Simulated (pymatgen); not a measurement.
# Ti₃Ni₃O seen with X-rays and with neutrons

Ti₃Ni₃O, cubic, space group Fd3̄m (No. 227); a = 11.180 Å. Both patterns were computed from this one structure by kinematic theory, for X-rays of 0.3542 Å and neutrons of 1.225 Å (nuclear scattering alone). The axis d doesn’t depend on the wavelength, so lines of the same planes stand at the same place.

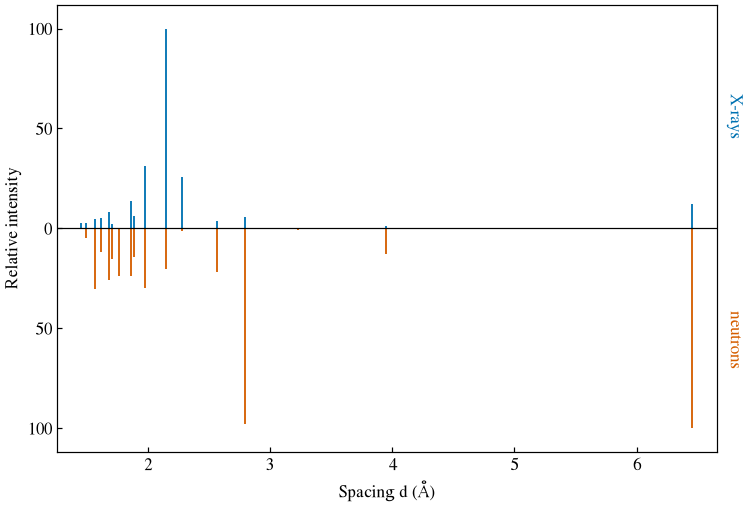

In the range that both cover, (511) (d = 2.152 Å) is the strongest line with X-rays and (111) (d = 6.455 Å) with neutrons. (400) goes from 6 % with X-rays to 98 % with neutrons. (511) goes from 100 % with X-rays to 20 % with neutrons. X-rays scatter from electrons, so Ni with 28 of them outweighs O with 8, and the atoms' scattering falls off towards small d. Neutrons scatter from nuclei, without such a fall-off, and with scattering lengths that have nothing to do with the number of electrons: 10.3 fm for Ni, −3.4 fm for Ti and 5.8 fm for O. The negative sign of Ti means a phase opposite to that of the other nuclei. The X-ray pattern was computed with the atoms at rest, the neutron pattern with B factors of 1.1 to 1.4 Å². Both patterns are scaled to their strongest line in the range shown; lines under about 1 % are missing.

Run times and hardware (pymatgen, Ti3Ni3O), all on 1 thread of Arm Neoverse V1, shared host:

| run | wall time |
| --- | --- |
| X-ray powder pattern | 1.6 s |
| neutron powder pattern | 1.5 s |
